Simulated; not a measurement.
# C2HF3Si: single points with varied inputs

How do the results and run time of C2HF3Si respond when the settings are drawn wide?

Program: an electronic-structure code, Gaussian basis. Level of theory: the settings change from run to run. These are calculated values, not measurements.

### Step 1. The geometry

The geometry comes from an earlier relaxation with PBE0-D4 in a triple-zeta def2 set; it is a stationary point, not always the lowest conformer.

SMILES `C#C[Si](F)(F)F`, 7 atoms, charge 0, spin multiplicity 1.

Atoms are counted from 1 here; the program's logs count them from 0.

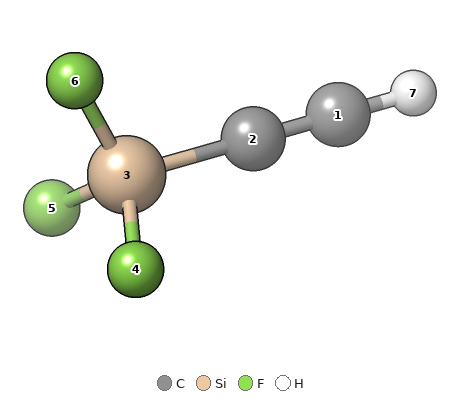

The geometry (carbon grey, silicon light orange, fluorine green, hydrogen white); atoms are numbered from 1 in the order of the file.

### Step 2. LC-wPBE/def2-SVP

This run has multiplicity 3.

File in.yaml:

```yaml
crystal:
  periodic: [false, false, false]
  atoms:
    - {symbol: C, position_ang: [0.733579, -1.707791, 0.681779]}
    - {symbol: C, position_ang: [0.290807, -0.670709, 0.261239]}
    - {symbol: Si, position_ang: [-0.368613, 0.874299, -0.364877]}
    - {symbol: F, position_ang: [-1.736486, 0.639582, -1.098577]}
    - {symbol: F, position_ang: [0.626551, 1.531819, -1.385565]}
    - {symbol: F, position_ang: [-0.610636, 1.891813, 0.805840]}
    - {symbol: H, position_ang: [1.125996, -2.627013, 1.054463]}
basis:
  gaussian: {orbitals: def2-SVP}
magnetization: {spin_polarized: true, initial_magnetization: 2}
hamiltonian: {xc: {name: LC-wPBE}}
output: {forces: true}
```

Launch:

```
$ dft run in.yaml --threads 4 --pin off --events-out ev --progress --plain --max-ram 10444MiB
```

The log of the run:

```text
Functional definition: LC-wPBE
  name "LC-wPBE"
  cite "Vydrov & Scuseria, J. Chem. Phys. 125, 234109 (2006) doi:10.1063/1.2409292"
  cite "Heyd & Scuseria, J. Chem. Phys. 120, 7274 (2004) doi:10.1063/1.1668634"
  cite "Ernzerhof & Perdew, J. Chem. Phys. 109, 3313 (1998) doi:10.1063/1.476928"
  cite "Perdew, Burke & Ernzerhof, Phys. Rev. Lett. 77, 3865 (1996) doi:10.1103/PhysRevLett.77.3865"
  parent pbe
  parameter omega = 0.4/bohr
  exchange = pbe_x_sr(omega) + exact_x_lr(omega)
  correlation = pbe_c
1014 factors; their error is unknown
297 factors; integrals over basis functions are off by at most 1.5e-5 eV
mean field evaluation 1: about -18092.9160 eV, gradient 3.3e1 eV
mean field evaluation 2: about -18093.9401 eV, gradient 3.2e1 eV
mean field evaluation 4: about -18096.8106 eV, gradient 8.4e-1 eV
mean field evaluation 8: about -18096.8219 eV, gradient 2.0e-1 eV
mean field evaluation 16: about -18097.4777 eV, gradient 1.1e-1 eV
mean field evaluation 32: about -18097.4811 eV, gradient 1.5e-2 eV
mean field evaluation 64: about -18097.4778 eV, gradient 1.3e-4 eV
mean field -18097.47782411 eV, -665.0700431248 hartree, gradient 2.4e-10 eV, S^2 2.005735; 4 other end points of the search recorded, 0 dependent functions left out
the calculation of the forces begins
reference -18097.47782411 eV, -665.0700431250 hartree; 28, 26 occupied and 65, 67 virtual orbitals, 1014 factors
Total energy: -18097.47782411 eV, -665.0700431250 hartree
Atom 0 at     0.733579    -1.707791     0.681779 Å, force     4.507433   -10.474396     4.267969 eV/Å
Atom 1 at     0.290807    -0.670709     0.261239 Å, force    -4.814299    10.864783    -4.506700 eV/Å
Atom 2 at    -0.368613     0.874299    -0.364877 Å, force     0.648071    -1.835806     0.666465 eV/Å
Atom 3 at    -1.736486     0.639582    -1.098577 Å, force    -1.098565    -0.193787    -0.587125 eV/Å
Atom 4 at     0.626551     1.531819    -1.385565 Å, force     0.810823     0.808586    -0.836066 eV/Å
Atom 5 at    -0.610636     1.891813     0.805840 Å, force    -0.165194     1.093866     0.889188 eV/Å
Atom 6 at     1.125996    -2.627013     1.054463 Å, force     0.111731    -0.263246     0.106269 eV/Å
Dipole moment:     0.226585    -0.516388     0.212842 e Å
```

Run time: 23 s. Hardware: 4 threads of Arm Neoverse V1, shared host.

Largest force 12.709 eV/Å, dipole 2.90 D, ⟨S²⟩ 2.006.

### Step 3. B3LYP5/cc-pVTZ

This run has unrestricted orbitals, high accuracy, the search for lower states set to light.

Edit in.yaml of step 2 so:

```diff
@@ -11,5 +11,7 @@
 basis:
-  gaussian: {orbitals: def2-SVP}
-magnetization: {spin_polarized: true, initial_magnetization: 2}
-hamiltonian: {xc: {name: LC-wPBE}}
+  gaussian: {orbitals: cc-pVTZ}
+magnetization: {spin_polarized: true, initial_magnetization: 0}
+hamiltonian: {xc: {name: B3LYP5}}
+accuracy: high
+scf: {lower_state_search: light}
 output: {forces: true}
```

The command is unchanged.

The log of the run:

```text
Functional definition: B3LYP5
  name "B3LYP5"
  cite "Stephens, Devlin, Chabalowski & Frisch, J. Phys. Chem. 98, 11623 (1994) doi:10.1021/j100096a001"
  cite "Becke, Phys. Rev. A 38, 3098 (1988) doi:10.1103/PhysRevA.38.3098"
  cite "Lee, Yang & Parr, Phys. Rev. B 37, 785 (1988) doi:10.1103/PhysRevB.37.785"
  cite "Vosko, Wilk & Nusair, Can. J. Phys. 58, 1200 (1980) doi:10.1139/p80-159"
  parameter a0 = 0.2
  parameter ax = 0.72
  parameter ac = 0.81
  exchange = (1 - a0 - ax)*slater_x + ax*b88_x + a0*exact_x
  correlation = (1 - ac)*vwn5_c + ac*lyp_c
3236 factors; integrals over basis functions are off by at most 1.4e-8 eV
mean field evaluation 1: about -18113.5988 eV, gradient 4.9e1 eV
mean field evaluation 2: about -18108.6323 eV, gradient 6.5e1 eV
mean field evaluation 4: about -18121.3010 eV, gradient 3.8e0 eV
mean field evaluation 8: about -18121.5506 eV, gradient 6.1e-1 eV
mean field evaluation 16: about -18121.5519 eV, gradient 3.2e-5 eV
mean field -18121.55191852 eV, -665.9547497767 hartree, gradient 2.1e-8 eV, S^2 0.000000; 0 other end points of the search recorded, 0 dependent functions left out
the calculation of the forces begins
reference -18121.55195697 eV, -665.9547511896 hartree; 27, 27 occupied and 171, 171 virtual orbitals, 3236 factors
Total energy: -18121.55195697 eV, -665.9547511896 hartree
Atom 0 at     0.733579    -1.707791     0.681779 Å, force     0.032926    -0.077453     0.031153 eV/Å
Atom 1 at     0.290807    -0.670709     0.261239 Å, force     0.090615    -0.211905     0.086189 eV/Å
Atom 2 at    -0.368613     0.874299    -0.364877 Å, force     0.165191    -0.387176     0.156790 eV/Å
Atom 3 at    -1.736486     0.639582    -1.098577 Å, force    -0.518742    -0.077988    -0.280041 eV/Å
Atom 4 at     0.626551     1.531819    -1.385565 Å, force     0.369789     0.257542    -0.387899 eV/Å
Atom 5 at    -0.610636     1.891813     0.805840 Å, force    -0.095370     0.392905     0.435970 eV/Å
Atom 6 at     1.125996    -2.627013     1.054463 Å, force    -0.044409     0.104075    -0.042162 eV/Å
Dipole moment:     0.184116    -0.431308     0.174844 e Å
```

Wall time 15 s (4 threads of Arm Neoverse V1, shared host); peak memory 1.2 GiB.

Largest force 0.595 eV/Å, dipole 2.40 D, ⟨S²⟩ 0.000.

### Step 4. B2GP-PLYP/STO-3G

Options: multiplicity 3, density fitting with def2-universal-jkfit.

Edit in.yaml of step 3 so:

```diff
@@ -11,7 +11,4 @@
 basis:
-  gaussian: {orbitals: cc-pVTZ}
-magnetization: {spin_polarized: true, initial_magnetization: 0}
-hamiltonian: {xc: {name: B3LYP5}}
-accuracy: high
-scf: {lower_state_search: light}
-output: {forces: true}
+  gaussian: {orbitals: STO-3G, fitting: {mean_field: def2-universal-jkfit}}
+magnetization: {spin_polarized: true, initial_magnetization: 2}
+hamiltonian: {xc: {name: B2GP-PLYP}}
```

The command is unchanged.

The log of the run:

```text
Functional definition: B2GP-PLYP
  name "B2GP-PLYP"
  cite "Karton, Tarnopolsky, Lamère, Schatz & Martin, J. Phys. Chem. A 112, 12868 (2008) doi:10.1021/jp801805p"
  cite "Becke, Phys. Rev. A 38, 3098 (1988) doi:10.1103/PhysRevA.38.3098"
  cite "Lee, Yang & Parr, Phys. Rev. B 37, 785 (1988) doi:10.1103/PhysRevB.37.785"
  parameter a = 0.65
  parameter c = 0.36
  exchange = (1 - a)*b88_x + a*exact_x
  correlation = (1 - c)*lyp_c + c*(mp2_os + mp2_ss)
527 factors; integrals over basis functions are off by at most 7.5e-3 eV
mean field evaluation 1: about -17849.9395 eV, gradient 2.0e1 eV
mean field evaluation 2: about -17849.9437 eV, gradient 2.0e1 eV
mean field evaluation 4: about -17853.0528 eV, gradient 1.4e0 eV
mean field evaluation 8: about -17853.0747 eV, gradient 4.5e-2 eV
mean field evaluation 16: about -17853.7615 eV, gradient 1.3e0 eV
mean field evaluation 32: about -17854.0317 eV, gradient 2.8e-3 eV
mean field evaluation 64: about -17854.0316 eV, gradient 7.0e-2 eV
mean field evaluation 96: about -17854.0317 eV, gradient 1.2e-4 eV
mean field -17854.03167332 eV, -656.1235620971 hartree, gradient 2.0e-10 eV, S^2 2.010055; 4 other end points of the search recorded, 0 dependent functions left out
10 core orbitals not correlated: weight in the atoms' cores, before any rotation towards them, 1.000 or more for the frozen orbitals, at most 0.000 for the correlated occupied ones
reference -17854.03174528 eV, -656.1235647416 hartree; 18, 16 occupied and 7, 9 virtual orbitals, 527 factors
second order -4.98275345 eV of doubles, -0.00000000 eV of singles
Total energy: -17855.82553652 eV, -656.1894853538 hartree
```

Wall time 19 s (4 threads of Arm Neoverse V1, shared host).

⟨S²⟩ 2.010.

### Step 5. BLYP/6-31G*

Options: multiplicity 3, restricted open-shell orbitals, D3(BJ) with three-body dispersion.

Edit in.yaml of step 4 so:

```diff
@@ -11,4 +11,4 @@
 basis:
-  gaussian: {orbitals: STO-3G, fitting: {mean_field: def2-universal-jkfit}}
-magnetization: {spin_polarized: true, initial_magnetization: 2}
-hamiltonian: {xc: {name: B2GP-PLYP}}
+  gaussian: {orbitals: "6-31G*"}
+magnetization: {spin_polarized: false, initial_magnetization: 2}
+hamiltonian: {xc: {name: BLYP}, dispersion: d3bjatm}
```

The command is unchanged.

The log of the run:

```text
Functional definition: BLYP
  name "BLYP"
  cite "Becke, Phys. Rev. A 38, 3098 (1988) doi:10.1103/PhysRevA.38.3098"
  cite "Lee, Yang & Parr, Phys. Rev. B 37, 785 (1988) doi:10.1103/PhysRevB.37.785"
  parameter beta = 0.0042
  parameter a = 0.04918
  parameter b = 0.132
  parameter c = 0.2533
  parameter d = 0.349
  exchange = b88_x(beta = beta)
  correlation = lyp_c(a = a, b = b, c = c, d = d)
948 factors; their error is unknown
mean field evaluation 1: about -18106.7104 eV, gradient 6.0e1 eV
mean field evaluation 2: about -18097.8103 eV, gradient 9.4e1 eV
mean field evaluation 4: about -18113.7326 eV, gradient 7.5e0 eV
mean field evaluation 8: about -18114.3068 eV, gradient 5.7e-1 eV
mean field evaluation 16: about -18114.3209 eV, gradient 4.6e-2 eV
mean field evaluation 32: about -18114.2513 eV, gradient 1.8e-1 eV
mean field evaluation 64: about -18114.2492 eV, gradient 4.3e-2 eV
mean field evaluation 96: about -18114.2488 eV, gradient 7.8e-5 eV
mean field evaluation 128: about -18114.0748 eV, gradient 1.6e0 eV
mean field evaluation 160: about -18108.8475 eV, gradient 9.1e0 eV
mean field evaluation 192: about -18114.2488 eV, gradient 1.2e-2 eV
mean field evaluation 224: about -18114.2488 eV, gradient 1.7e-5 eV
mean field evaluation 256: about -18114.2488 eV, gradient 4.4e-5 eV
mean field -18114.24878931 eV, -665.6863647285 hartree, gradient 1.1e-6 eV, S^2 2.000000; 14 other end points of the search recorded, 0 dependent functions left out
reference -18114.24909856 eV, -665.6863760932 hartree; 28, 26 occupied and 68, 70 virtual orbitals, 948 factors
Total energy: -18114.53469202 eV, -665.6968714590 hartree
```

Run time: 72 s. Hardware: 4 threads of Arm Neoverse V1, shared host.

### Step 6. PBEsol/cc-pVTZ

This run has coordinates scaled by 1.25, D3(BJ) with three-body dispersion.

File in.yaml:

```yaml
crystal:
  periodic: [false, false, false]
  atoms:
    - {symbol: C, position_ang: [0.916974, -2.134739, 0.852223]}
    - {symbol: C, position_ang: [0.363509, -0.838386, 0.326548]}
    - {symbol: Si, position_ang: [-0.460766, 1.092874, -0.456097]}
    - {symbol: F, position_ang: [-2.170607, 0.799477, -1.373222]}
    - {symbol: F, position_ang: [0.783189, 1.914773, -1.731957]}
    - {symbol: F, position_ang: [-0.763295, 2.364766, 1.007300]}
    - {symbol: H, position_ang: [1.407495, -3.283766, 1.318078]}
basis:
  gaussian: {orbitals: cc-pVTZ}
hamiltonian: {xc: {name: PBEsol}, dispersion: d3bjatm}
```

Launched as before.

The log of the run:

```text
Functional definition: PBEsol
  name "PBEsol"
  cite "Perdew et al., Phys. Rev. Lett. 100, 136406 (2008) doi:10.1103/PhysRevLett.100.136406"
  cite "Perdew, Burke & Ernzerhof, Phys. Rev. Lett. 77, 3865 (1996) doi:10.1103/PhysRevLett.77.3865"
  parent pbesol
  exchange = pbesol_x
  correlation = pbesol_c
1101 factors; their error is unknown
mean field evaluation 1: about -18047.2917 eV, gradient 6.6e1 eV
mean field evaluation 2: about -17962.6951 eV, gradient 2.0e2 eV
mean field evaluation 4: about -18050.8186 eV, gradient 4.6e1 eV
mean field evaluation 8: about -18056.2268 eV, gradient 1.3e-1 eV
mean field evaluation 16: about -18056.1753 eV, gradient 2.1e-3 eV
mean field -18056.17534481 eV, -663.5522050066 hartree, gradient 4.0e-5 eV, S^2 0.000000; 2 other end points of the search recorded, 0 dependent functions left out
reference -18056.17537853 eV, -663.5522062456 hartree; 27, 27 occupied and 171, 171 virtual orbitals, 1101 factors
Total energy: -18056.22406955 eV, -663.5539956076 hartree
```

Run time: 2.1 s. Hardware: 4 threads of Arm Neoverse V1, shared host.

(Part 1 of 2 ends here.)
